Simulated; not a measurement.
# Cost against accuracy in the optics of PtSe2 (Sudovikovite)

How far do the settings move the optical read-outs of PtSe2 (Sudovikovite)? The cell comes from an older database entry, whose edges can differ from later determinations, mostly by under a per cent.

Calculated with an electronic-structure code; DFT, PBE, plane-wave PAW, default files, scalar-relativistic, independent-particle optical response without local fields.

The database entry behind the starting cell has ideal inner coordinates that were not refined, so it need not match the best structure at ambient conditions.

**1. The structure**

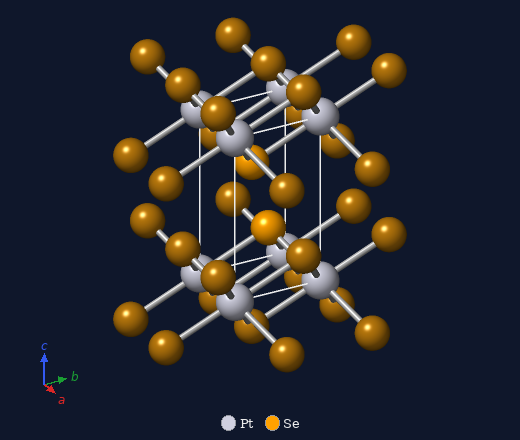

The starting structure, seen slightly off an axis (platinum light grey, selenium orange). Some periodic images of atoms are drawn too.

As a file:

```cif
data_structure
_symmetry_space_group_name_H-M 'P-3m1'
_symmetry_Int_Tables_number 164
_cell_length_a 3.7240
_cell_length_b 3.7240
_cell_length_c 5.0620
_cell_angle_alpha 90.000
_cell_angle_beta 90.000
_cell_angle_gamma 120.000
_cell_volume 60.80
loop_
_atom_site_label
_atom_site_type_symbol
_atom_site_symmetry_multiplicity
_atom_site_Wyckoff_symbol
_atom_site_fract_x
_atom_site_fract_y
_atom_site_fract_z
_atom_site_occupancy
Pt1 Pt 1 a 0.00000 0.00000 0.00000 1
Se1 Se 2 d 0.66667 0.33333 0.75000 1
```

**2. Spectrum**

With the density converged, the vertical transitions are summed over the zone.

File input.yaml:

```yaml
crystal:
  lattice:
    - [3.724, 0.0, 0.0]
    - [-1.862, 3.2250786037, 0.0]
    - [0.0, 0.0, 5.062]
  atoms:
    - { symbol: Pt, position: [0.0, 0.0, 0.0] }
    - { symbol: Se, position: [0.6666666667, 0.3333333333, 0.75] }
    - { symbol: Se, position: [0.3333333333, 0.6666666667, 0.25] }
kpoints:
  mp_grid: { grid: [9, 9, 6] }
scf:
  occupations: { method: fermi_dirac, width: 0.05 }
hamiltonian:
  xc: pbe
  pseudopotentials: { kind: paw }
output:
  optics:
    e_range: [0, 20]
    de: 0.05
    sigma: 0.1
    drude_damping: 0.03
    nscf_kmesh: { grid: [12, 12, 7] }
    bands: { spectra_wanted_up_to: 20 }
```

Run with:

```bash
$ dft run input.yaml --threads 4 --pin off --max-ram 8192MiB --backend cpu --events-out ev --progress --plain --runs-dir out
```

Numbers of over 12 decimals in the logs are rounded to 6 here.

Output:

```text
[...]
Crystal: 3 atoms, lattice volume = 60.796 Å³
Basis set: ecut = 420 eV, 1205 PW (Γ)
Bands: 30, of which v1, the nominal top of the filled ones, is band 25 counted from 1 (24 counted from 0)
[...]
Space group: P-3m1 (ITA 164), of the structure as read, at distance tolerance 3.9e-5 Å
k-points: 62 of 486
[...]
SCF 1 converged in 9 iterations: F = -23462.255634 eV  dr2 = 1.01e-12
[...]
SCF converged after 9 iterations
Free energy (F): -23462.255634 eV
[...]
Fermi energy:    13.358663 eV
[...]
(head of the table of spectra)
# intraband_term = drude
# n_periodic_directions = 3
# eps1_interband_at_0(xx yy zz xy xz yz) = 41.299744 41.299744 37.693839 0.000000 -0.000000 0.000000
# eps1_interband_at_0_completed(xx yy zz) = 41.363819 41.363819 37.758296
# k_sum = mesh_cells
# eps2_relative_error = 0.0004
# drude_weight_relative_error = 0.0019
# eps1_interband_at_0_relative_error = 0.0074
# f_sum_interband_n_eff(xx yy zz) = 25.840648 25.840648 25.832671
# f_sum_interband_n_eff_momentum_only(xx yy zz) = 20.560916 20.560916 20.478624
# fermi_ev = 13.334072
# fermi_mp_grid = 12 12 7
# fermi_mp_shift = 0 0 0
# occupation_method = fermi_dirac
# smearing_width_ev = 5e-2
# drude_damping_ev = 3e-2
# drude_plasma_energy_squared_ev2(xx yy zz xy xz yz) = 4.290537 4.290537 4.508753 0.000000 -0.000000 0.000000
# drude_plasma_energy_ev(xx yy zz) = 2.071361 2.071361 2.123383
# f_sum_intraband_n_eff(xx yy zz) = 0.189177 0.189177 0.198799
# f_sum_n_eff(xx yy zz) = 26.029825 26.029825 26.031470 of n_electrons = 50.000000
```

Run time: 2.5 min. Hardware: 4 threads of Intel Xeon 6975P-C (Granite Rapids), shared host; peak memory 1.6 GiB; 9.8 min of CPU time.

Numbers from this step:

```
main peak of the optical conductivity above 1 eV, first axis : 1.278 eV
Drude plasma energy, first axis                              : 2.071 eV
bands summed                                                 : 61
spectra valid up to                                          : 30.80 eV
program's estimate of the k-sum error in Im epsilon          : 0.04 %
electrons in the f-sum                                       : 26.03
```

The Im ε has structure finer than the step of the table below, so its rows give means over 2 eV, whole bins alone (the curve runs from 0.3 to 20 eV). Peaks (eV: height): E ∥ x or y 1.2: 51.5; E ∥ z 1.1: 30.8, 2.7: 19.3, 5.0: 11.7.

Im ε against photon energy; means over each step:

| photon energy (eV) | E ∥ x or y | E ∥ z |
| --- | --- | --- |
| 2 | 30.2 | 17.8 |
| 4 | 8.08 | 6.81 |
| 6 | 6.66 | 7.01 |
| 8 | 5.11 | 3.75 |
| 10 | 2.93 | 3.86 |
| 12 | 3.66 | 3.81 |
| 14 | 2.09 | 2.48 |
| 16 | 1.28 | 1.66 |
| 18 | 0.896 | 1.08 |

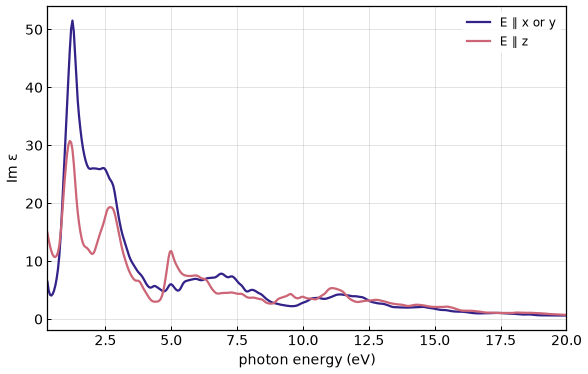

Im ε, plotted against photon energy.

**3. Functional LDA**

Another local or semilocal functional on the same cell shows how much of the result is the choice of functional.

This step: DFT, LDA, plane-wave PAW, default files, scalar-relativistic, independent-particle optical response without local fields.

Changes to input.yaml since step 2:

```diff
@@ -14,3 +14,3 @@
 hamiltonian:
-  xc: pbe
+  xc: lda
   pseudopotentials: { kind: paw }
```

Output:

```text
[...]
Crystal: 3 atoms, lattice volume = 60.796 Å³
Basis set: ecut = 420 eV, 1205 PW (Γ)
Bands: 30, of which v1, the nominal top of the filled ones, is band 25 counted from 1 (24 counted from 0)
[...]
k-points: 62 of 486
[...]
SCF 1 converged in 8 iterations: F = -23012.749316 eV  dr2 = 8.43e-12
[...]
SCF converged after 8 iterations
Free energy (F): -23012.749316 eV
[...]
Fermi energy:    12.990783 eV
[...]
(head of the table of spectra)
# intraband_term = drude
# n_periodic_directions = 3
[...]
# eps1_interband_at_0_completed(xx yy zz) = 45.743706 45.743706 44.914470
# k_sum = mesh_cells
# eps2_relative_error = 0.0004
# drude_weight_relative_error = 0.0013
# eps1_interband_at_0_relative_error = 0.0069
# f_sum_interband_n_eff(xx yy zz) = 25.798613 25.798613 25.789976
# f_sum_interband_n_eff_momentum_only(xx yy zz) = 20.539392 20.539392 20.451305
# fermi_ev = 12.966738
# fermi_mp_grid = 12 12 7
# fermi_mp_shift = 0 0 0
# occupation_method = fermi_dirac
# smearing_width_ev = 5e-2
# drude_damping_ev = 3e-2
[...]
# drude_plasma_energy_ev(xx yy zz) = 2.309206 2.309206 2.357291
# f_sum_intraband_n_eff(xx yy zz) = 0.235116 0.235116 0.245010
# f_sum_n_eff(xx yy zz) = 26.033730 26.033730 26.034986 of n_electrons = 50.000000
```

Run time: 2.5 min. Hardware: 4 threads; peak memory 1.6 GiB; 9.8 min of CPU time.

Numbers from this step:

* main peak of the optical conductivity above 1 eV, first axis: 2.681 eV
* Drude plasma energy, first axis: 2.309 eV

The Im ε, E ∥ x or y has structure finer than the step of the table below, so its rows give means over 1 eV, whole bins alone (the curve runs from 0.3 to 20 eV). Peaks (eV: height): base run 1.2: 51.5; functional LDA 1.2: 52.5.

The runs together, line E ∥ x or y. Im ε, E ∥ x or y against photon energy; means over each step:

| photon energy (eV) | base run | functional LDA |
| --- | --- | --- |
| 1 | 28.8 | 31.9 |
| 2 | 27.2 | 27.3 |
| 3 | 18.0 | 17.5 |
| 4 | 6.93 | 6.84 |
| 5 | 5.36 | 5.70 |
| 6 | 6.84 | 7.01 |
| 7 | 7.34 | 7.30 |
| 8 | 5.04 | 4.95 |
| 9 | 2.78 | 2.62 |
| 10 | 2.86 | 2.93 |
| 11 | 3.83 | 3.84 |
| 12 | 3.87 | 3.74 |
| 13 | 2.59 | 2.48 |
| 14 | 2.03 | 2.00 |
| 15 | 1.79 | 1.74 |
| 16 | 1.25 | 1.23 |
| 17 | 1.02 | 1.04 |
| 18 | 0.899 | 0.895 |
| 19 | 0.686 | 0.684 |

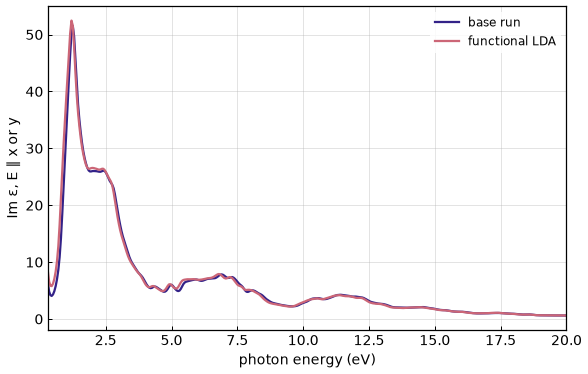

Im ε, E ∥ x or y against photon energy.

The conductivity's main peak above 1 eV goes from 1.28 to 2.68 eV and the Drude plasma energy along the first axis goes from 2.07 to 2.31 eV, at about the same cost.

**4. Functional r2SCAN**

r2SCAN is a meta-GGA; through the kinetic-energy density it tends to open gaps somewhat over a GGA.

This step: DFT, r2SCAN, plane-wave PAW, default files, scalar-relativistic, independent-particle optical response without local fields.

Changes to input.yaml since step 3:

```diff
@@ -14,3 +14,3 @@
 hamiltonian:
-  xc: lda
+  xc: r2scan
   pseudopotentials: { kind: paw }
```

Output:

```text
[...]
Crystal: 3 atoms, lattice volume = 60.796 Å³
Basis set: ecut = 500 eV, 1543 PW (Γ), exchange–correlation on 120×120×160 points (64 copies of the dense FFT grid, shifted against one another)
Bands: 30, of which v1, the nominal top of the filled ones, is band 25 counted from 1 (24 counted from 0)
[...]
k-points: 62 of 486
[...]
SCF 1 converged in 12 iterations: F = -23494.342973 eV  dr2 = 1.57e-12
[...]
SCF converged after 12 iterations
Free energy (F): -23494.342973 eV
[...]
Fermi energy:    13.212121 eV
[...]
(head of the table of spectra)
# intraband_term = drude
# n_periodic_directions = 3
[...]
# eps1_interband_at_0_completed(xx yy zz) = 32.654272 32.654272 27.446853
# k_sum = mesh_cells
# eps2_relative_error = 0.0004
# drude_weight_relative_error = 0.0033
# eps1_interband_at_0_relative_error = 0.0063
# f_sum_interband_n_eff(xx yy zz) = 27.059214 27.059214 27.044047
# f_sum_interband_n_eff_momentum_only(xx yy zz) = 19.698733 19.698733 19.622356
# fermi_ev = 13.193589
# fermi_mp_grid = 12 12 7
# fermi_mp_shift = 0 0 0
# occupation_method = fermi_dirac
# smearing_width_ev = 5e-2
# drude_damping_ev = 3e-2
[...]
# drude_plasma_energy_ev(xx yy zz) = 1.566625 1.566625 1.634554
# f_sum_intraband_n_eff(xx yy zz) = 0.108215 0.108215 0.117803
# f_sum_n_eff(xx yy zz) = 27.167429 27.167429 27.161850 of n_electrons = 50.000000
```

Run time: 2.7 min. Hardware: 4 threads; peak memory 1.8 GiB.

Read-outs, printed or worked out from the files:

- main peak of the optical conductivity above 1 eV, first axis: 1.424 eV
- Drude plasma energy, first axis: 1.567 eV
- spectra valid up to: 32.28 eV
- electrons in the f-sum: 27.17

The Im ε, E ∥ x or y has structure finer than the step of the table below, so its rows give means over 1 eV, whole bins alone (the curve runs from 0.3 to 20 eV). Peaks (eV: height): base run 1.2: 51.5; functional r2SCAN 1.4: 46.9.

The runs together, line E ∥ x or y. Im ε, E ∥ x or y against photon energy; means over each step:

| photon energy (eV) | base run | functional r2SCAN |
| --- | --- | --- |
| 1 | 28.8 | 19.7 |
| 2 | 27.2 | 27.1 |
| 3 | 18.0 | 20.0 |
| 4 | 6.93 | 7.85 |
| 5 | 5.36 | 4.99 |
| 6 | 6.84 | 5.47 |
| 7 | 7.34 | 6.72 |
| 8 | 5.04 | 6.05 |
| 9 | 2.78 | 3.67 |
| 10 | 2.86 | 2.23 |
| 11 | 3.83 | 3.10 |
| 12 | 3.87 | 3.82 |
| 13 | 2.59 | 3.42 |
| 14 | 2.03 | 2.31 |
| 15 | 1.79 | 2.00 |
| 16 | 1.25 | 1.59 |
| 17 | 1.02 | 1.13 |
| 18 | 0.899 | 0.956 |
| 19 | 0.686 | 0.855 |

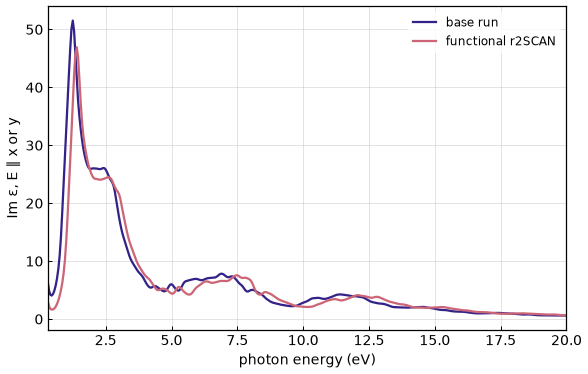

Im ε, E ∥ x or y against photon energy.

The conductivity's main peak above 1 eV goes from 1.28 to 1.42 eV and the Drude plasma energy along the first axis goes from 2.07 to 1.57 eV, at about the same cost.

**5. Spin-orbit coupling**

Spin-orbit coupling splits p, d and f bands, most on heavy atoms, and doubles the states to solve for.

This step: DFT, PBE, plane-wave PAW, default files, with spin-orbit coupling, independent-particle optical response without local fields.

Changes to input.yaml since step 4:

```diff
@@ -14,4 +14,7 @@
 hamiltonian:
-  xc: r2scan
-  pseudopotentials: { kind: paw }
+  xc: pbe
+  pseudopotentials: { kind: paw_fr }
+magnetization:
+  noncollinear: true
+  spin_orbit: true
 output:
```

Output:

```text
Engine: dft, x86_64-unknown-linux-gnu
Pseudopotentials: kind: paw_fr
Pseudopotential: Pt, paw_fr, valence charge 18, recommended cutoff 420 eV (normal), Pt.paw#standard-fr
Pseudopotential: Se, paw_fr, valence charge 16, recommended cutoff 420 eV (normal), Se.paw#standard-fr
Functional definition: PBE
  parameter kappa = 0.804
  parameter beta = 0.066725
  exchange = pbe_x(kappa = kappa, mu = beta*pi^2/3)
  correlation = pbe_c(beta = beta)
non-collinear run that drives no moment, with spin-orbit: no starting moment large enough to seed its density (crystal.atoms[].spin), no starting occupations that ask for one, no magnetisation constraint and no magnetic field, so the semilocal B_xc is pinned to zero
Crystal: 3 atoms, lattice volume = 60.796 Å³
Basis set: ecut = 420 eV, 1205 PW (Γ)
Bands: 60, of which v1, the nominal top of the filled ones, is band 50 counted from 1 (49 counted from 0)
Symmetry: 12 space group operations + 12 with time reversal
Magnetic group: BNS 164.86 (UNI 1316), of the structure as read, at distance tolerance 3.9e-5 Å
k-points: 62 of 486
Projection manifold: j_resolved (fully-relativistic pseudo-atomic orbitals)
Non-local potential: Pt, projectors of the file, l = 0: 3, l = 1: 4, l = 2: 4, l = 3: 2
Non-local potential: Se, projectors of the file, l = 0: 2, l = 1: 4, l = 2: 6, l = 3: 2
PAW form: soft (Blöchl's): semilocal exchange-correlation on the pseudo side does not see the compensation charge
PAW one-centre angular grid: Pt, 590 points (default); XC on 64 Gauss nodes
PAW one-centre angular grid: Se, 590 points (default); XC on 96 Gauss nodes
Initial density: superposition of atomic densities (chi_scale 0.1, normalization cell, long waves kept (reshape's long-wave potential 0.01 eV rms))
Initial wavefunctions: pseudopotential atomic-orbital guess
Functional: x = pbe(κ = 0.804, μ = 0.219515), c = pbe(β = 0.066725)
SCF iter   1: F=—  HF=-23497.335000 eV  |F-HF|=—  |Δ(HF+E_count)|=         —  Δρ=5.31e-2  dr2=7.99e-1  dr2_m=0.00e0 (ungated)  ethr=3.10e-3  |M|=0.00e0 ∫|m|=0.00e0 μB  |m|>n=0.0e0 m-floor=0.0e0 τ_xc=0.0e0  β_m=0.30  ⟨swp⟩=6.8  Hψ=8035  notcnv=0  defer=26
preconditioner: auto → Kerker (q_TF=auto, 2.641 Å⁻¹)  [metal: Δε(μ)=0.101 eV  Ē_g=10.182 eV  σ=0.050 eV  W_gap=0.41  n_scr=22 (ndim 8)  ℏωp=22.3 eV  f_vac=0.017  D(μ)=0.34/eV (n_scr^D=0)]
spin=Noncollinear: Kerker preconditioning applied to the charge; magnetization (m_x, m_y, m_z) channels mix plain (no charge-response kernel on spin).
SCF iter   2: F=—  HF=-23497.254421 eV  |F-HF|=—  |Δ(HF+E_count)|=   8.06e-2  Δρ=3.64e-2  dr2=3.59e-1  dr2_m=0.00e0 (ungated)  ethr=1.60e-3  |M|=0.00e0 ∫|m|=0.00e0 μB  |m|>n=0.0e0 m-floor=0.0e0 τ_xc=0.0e0  β_m=0.57  ⟨swp⟩=2.0  Hψ=2340  notcnv=0  defer=160
SCF iter   3: F=—  HF=-23497.199775 eV  |F-HF|=—  |Δ(HF+E_count)|=   5.46e-2  Δρ=1.02e-2  dr2=5.80e-2  dr2_m=0.00e0 (ungated)  ethr=7.18e-4  |M|=0.00e0 ∫|m|=0.00e0 μB  |m|>n=0.0e0 m-floor=0.0e0 τ_xc=0.0e0  β_m=0.77  ⟨swp⟩=2.7  Hψ=2466  notcnv=0  defer=178
SCF iter   4: F=—  HF=-23497.191746 eV  |F-HF|=—  |Δ(HF+E_count)|=   8.03e-3  Δρ=1.93e-3  dr2=6.25e-3  dr2_m=0.00e0 (ungated)  ethr=1.16e-4  |M|=0.00e0 ∫|m|=0.00e0 μB  |m|>n=0.0e0 m-floor=0.0e0 τ_xc=0.0e0  β_m=0.77  ⟨swp⟩=2.6  Hψ=2922  notcnv=0  defer=178
SCF iter   5: F=—  HF=-23497.191188 eV  |F-HF|=—  |Δ(HF+E_count)|=   5.59e-4  Δρ=1.19e-3  dr2=1.88e-3  dr2_m=0.00e0 (ungated)  ethr=1.25e-5  |M|=0.00e0 ∫|m|=0.00e0 μB  |m|>n=0.0e0 m-floor=0.0e0 τ_xc=0.0e0  β_m=0.86  ⟨swp⟩=2.0  Hψ=3180  notcnv=0  defer=178
SCF iter   6: F=—  HF=-23497.191271 eV  |F-HF|=—  |Δ(HF+E_count)|=   8.33e-5  Δρ=4.60e-4  dr2=1.54e-4  dr2_m=0.00e0 (ungated)  ethr=3.76e-6  |M|=0.00e0 ∫|m|=0.00e0 μB  |m|>n=0.0e0 m-floor=0.0e0 τ_xc=0.0e0  β_m=0.93  ⟨swp⟩=2.0  Hψ=2435  notcnv=0  defer=178
SCF iter   7: F=—  HF=-23497.191286 eV  |F-HF|=—  |Δ(HF+E_count)|=   1.52e-5  Δρ=1.31e-4  dr2=1.69e-5  dr2_m=0.00e0 (ungated)  ethr=3.09e-7  |M|=0.00e0 ∫|m|=0.00e0 μB  |m|>n=0.0e0 m-floor=0.0e0 τ_xc=0.0e0  β_m=0.96  ⟨swp⟩=2.0  Hψ=2421  notcnv=0  defer=178
SCF iter   8: F=—  HF=-23497.191296 eV  |F-HF|=—  |Δ(HF+E_count)|=   9.50e-6  Δρ=4.19e-5  dr2=1.90e-6  dr2_m=0.00e0 (ungated)  ethr=3.38e-8  |M|=0.00e0 ∫|m|=0.00e0 μB  |m|>n=0.0e0 m-floor=0.0e0 τ_xc=0.0e0  β_m=0.98  ⟨swp⟩=2.0  Hψ=2453  notcnv=0  defer=178
SCF iter   9: F=—  HF=-23497.191296 eV  |F-HF|=—  |Δ(HF+E_count)|=   5.94e-7  Δρ=1.23e-5  dr2=1.42e-7  dr2_m=0.00e0 (ungated)  ethr=3.80e-9  |M|=0.00e0 ∫|m|=0.00e0 μB  |m|>n=0.0e0 m-floor=0.0e0 τ_xc=0.0e0  β_m=0.99  ⟨swp⟩=2.0  Hψ=2499  notcnv=0  defer=178
SCF iter  10: F=—  HF=-23497.191296 eV  |F-HF|=—  |Δ(HF+E_count)|=   1.46e-7  Δρ=3.90e-6  dr2=8.61e-9  dr2_m=0.00e0 (ungated)  ethr=2.84e-10  |M|=0.00e0 ∫|m|=0.00e0 μB  |m|>n=0.0e0 m-floor=0.0e0 τ_xc=0.0e0  β_m=1.00  ⟨swp⟩=2.0  Hψ=2456  notcnv=0  defer=178
SCF iter  11: F=—  HF=-23497.191296 eV  |F-HF|=—  |Δ(HF+E_count)|=   1.18e-8  Δρ=1.11e-6  dr2=6.73e-10  dr2_m=0.00e0 (ungated)  ethr=1.72e-11  |M|=0.00e0 ∫|m|=0.00e0 μB  |m|>n=0.0e0 m-floor=0.0e0 τ_xc=0.0e0  β_m=1.00  ⟨swp⟩=2.0  Hψ=2464  notcnv=0  defer=178
SCF iter  12: F=—  HF=-23497.191296 eV  |F-HF|=—  |Δ(HF+E_count)|=  5.71e-10  Δρ=3.19e-7  dr2=6.42e-11  dr2_m=0.00e0 (ungated)  ethr=1.35e-12  |M|=0.00e0 ∫|m|=0.00e0 μB  |m|>n=0.0e0 m-floor=0.0e0 τ_xc=0.0e0  β_m=1.00  ⟨swp⟩=2.0  Hψ=2437  notcnv=0  defer=178
SCF iter  13: F=-23497.191296 eV  HF=-23497.191296 eV  |F-HF|=1.82e-11  |Δ(HF+E_count)|=  5.09e-11  Δρ=7.36e-8  dr2=4.18e-12  dr2_m=0.00e0 (ungated)  ethr=1.00e-12  |M|=0.00e0 ∫|m|=0.00e0 μB  |m|>n=0.0e0 m-floor=0.0e0 τ_xc=0.0e0  ⟨swp⟩=8.3  Hψ=6280  notcnv=0
SCF 1 converged in 13 iterations: F = -23497.191296 eV  dr2 = 4.18e-12
[...]
NSCF: frozen V_eff on 112 k-points
```

Wall time 14 min (4 threads); peak memory 5 GiB.

In the SCF lines HF is the Harris–Foulkes energy and dr2 the Hartree energy of the density residual, in eV; the loop may stop once dr2 is under the threshold and the program's other checks hold. Hψ counts applications of the Hamiltonian.

The run was cut off at the time limit after its SCF cycle had converged; no result of it is taken.

**6. Cost and result**

Missteps, static runs and runs along another axis are left out of this table.

Times are for 4 threads of Intel Xeon 6975P-C (Granite Rapids), shared host. The runs compared:

| no. | run | main peak of the optical conductivity above 1 eV, first axis (eV) | Drude plasma energy, first axis (eV) | time | memory (GiB) |
| --- | --- | --- | --- | --- | --- |
| 1 | spectrum | 1.278 | 2.071 | 2.5 min | 1.6 |
| 2 | functional LDA | 2.681 | 2.309 | 2.5 min | 1.6 |
| 3 | functional r2SCAN | 1.424 | 1.567 | 2.7 min | 1.8 |

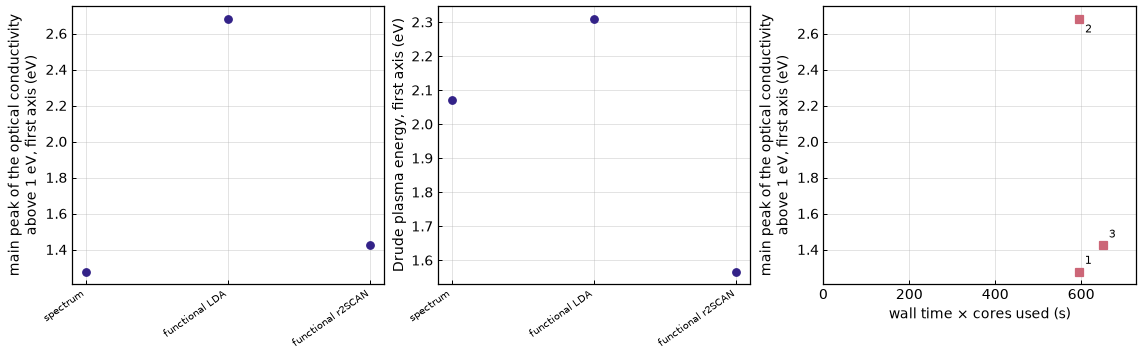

The series as plots; the last panel sets the first result against cost, with the runs numbered as in the table.

**7. Results**

| Item | Value |
| --- | --- |
| main peak of the optical conductivity above 1 eV, first axis | 1.28 eV |
| Drude plasma energy, first axis | 2.07 eV |

In words: The Drude plasma energy along the first axis moves most in “functional r2SCAN” (-24 %) and “functional LDA” (+11 %). Along x the bare Drude plasma energy is 2.1 eV; Re ε first rises through zero at 0.34 eV, far lower, because interband transitions screen the carriers. Im ε is 5.3 there, so the loss peak at that energy is weak. In the base run ε includes the program's bounded estimate of what the bands above those summed add. The carriers' damping of 0.03 eV is typed, not computed; at 0.8 eV the carriers give 2 % of Im ε along the first axis; the rest comes from the sum over bands, which at low energy also holds close bands and the noise of the mesh. The run has no spin polarisation; magnetic order or correlation, untested here, could change the spectrum. Spin-orbit coupling is left out of the base run although heavy atoms are present. The Fermi-Dirac width of 0.05 eV acts as an electron temperature of 580 K in the carriers' term. Besides steps told in other documents, this task had 1 step that ran out of time; those not told in a step above aren't shown.

[Logs are printed without paths, hosts, clocks, repeated set-up lines and the standing remarks that a program may print on its own settings, such as how far it seeks lower states.]

[Hosts, paths, dates, database ids (printed as entryN), source tags and the programs' standing remarks are cut or masked in the printed files.]
